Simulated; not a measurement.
# In₂Pt: crystal structure

Damiaoite (In₂Pt), cubic, space group Fm3̄m (No. 225), with a = 6.401 Å. Cell and atoms were relaxed with PBE with D3(BJ) dispersion.

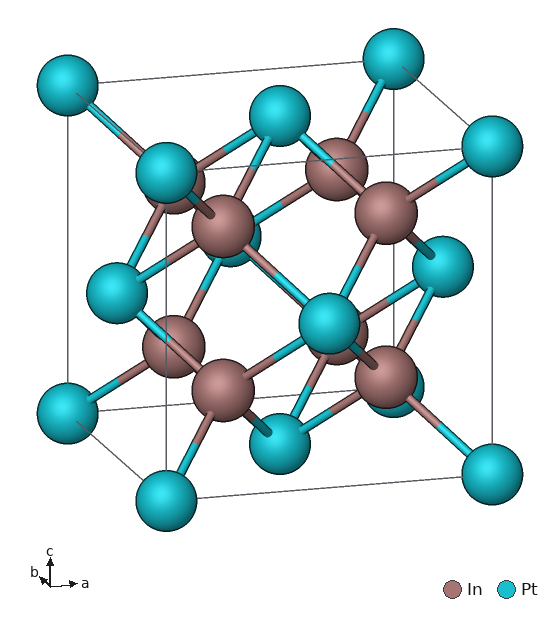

The frame is the conventional cell.

Around each In lie four Pt, at the corners of a regular tetrahedron, 2.77 Å away. Each Pt has eight In neighbours, 2.77 Å away, at the corners of a regular cube.

With 4 formula units in a cell of 262.3 Å³ the density is 10.76 g/cm³.

Run time: 10 s on 4 threads of Arm Neoverse N1, shared host (cell relaxation, PBE+D3(BJ), In2Pt, 3 atoms, k-mesh 10×10×10, cutoff 420 eV).
